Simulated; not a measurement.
# ZrO₂: crystal structure

ZrO₂ (space group Fm3̄m, No. 225), a = 5.026 Å. This is the relaxed structure, by LDA.

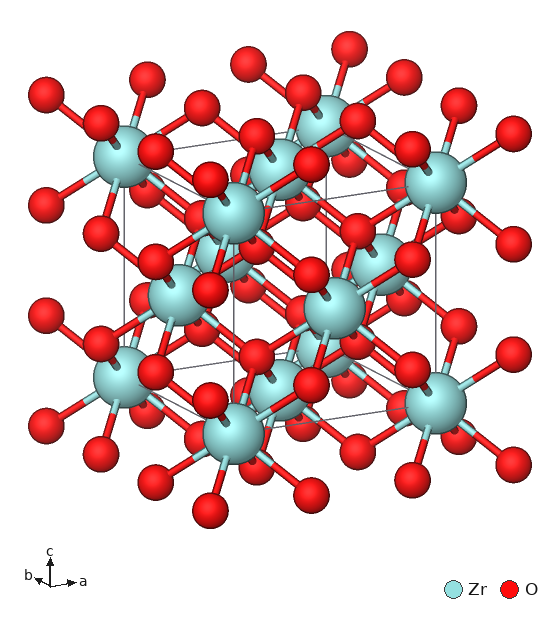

The frame is the conventional cell. Atoms beyond the cell are drawn where they complete the neighbours of those inside.

## Questions

1. By how many O atoms is Zr surrounded, and in which shape?
2. And seen from O: to which atoms is it bound?
3. Which formula do these two numbers give?

## Answers

1. Eight O, at the corners of a regular cube, 2.18 Å away.
2. To four Zr.
3. Each Zr has 8 bonds to O and each O has 4 to Zr, so there are 8/4 = 2 O for each Zr: ZrO₂.

Pure ZrO₂ takes this form only at high temperature.

Cost of the run (cell relaxation, LDA, ZrO2, 3 atoms, k-mesh 8×8×8, cutoff 420 eV): 0.48 s of wall time on 8 threads of Arm Neoverse V2, shared host.
